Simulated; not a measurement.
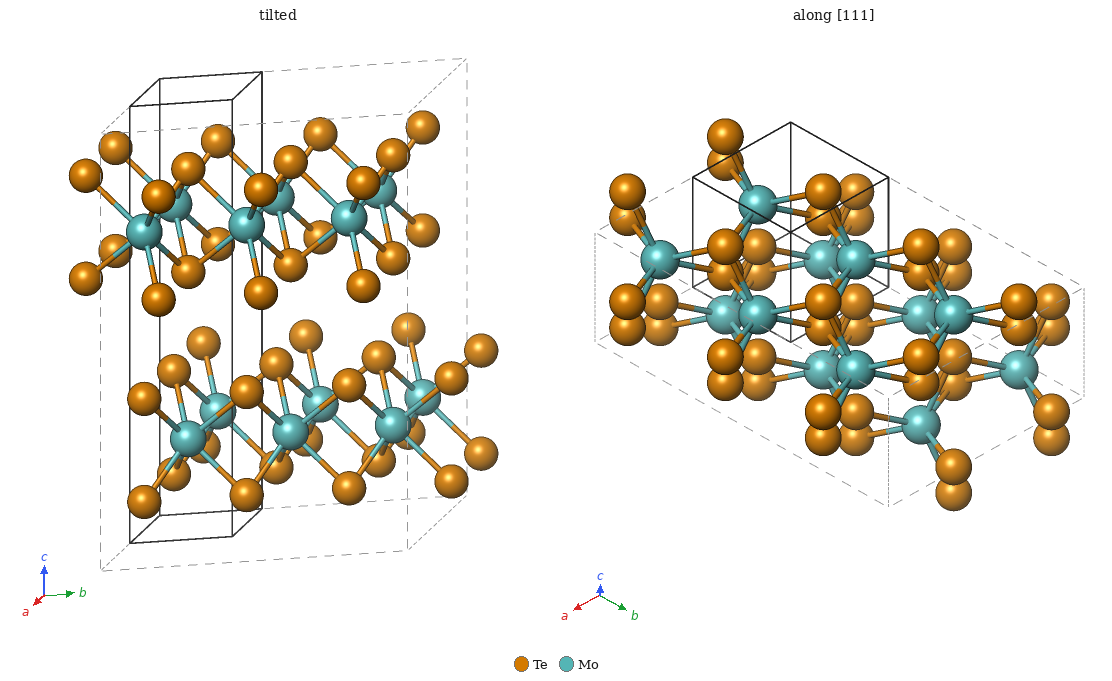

This ball-and-stick model is shown slightly off an axis and along [111]. The structure is repeated 2×3×1 times; solid lines mark one conventional unit cell. Some neighbours outside the box are added. Cell: a = 3.557 Å, b = 3.557 Å, c = 15.332 Å, α = 90.00°, β = 90.00°, γ = 120.00°.

Describe the crystal.

The material is Te$_{2}$Mo. Space group: P6_3/mmc (No. 194). Lattice: primitive hexagonal. Among the common structure types it is 2H molybdenite (MoS₂) type. The cell has 6 atoms, namely 4 Te, 2 Mo. Te is linked to three Mo in a trigonal pyramidal arrangement at about 2.7 Å. Each Mo has six Te in a trigonal prismatic arrangement at about 2.7 Å. The bonds build Te2Mo layers parallel to (001).

Starting structure: a structure listed in the Materials Project. Earlier steps of the study may have refined or changed the cell and positions. The program was used for an electronic-structure calculation on it.

The run behind this (6 atoms in its input) took 4.9 s of wall time on 8 threads of Intel Xeon 6975P-C (Granite Rapids), with a peak memory of 0.88 GiB. The host was shared with other jobs. The program was a development build.
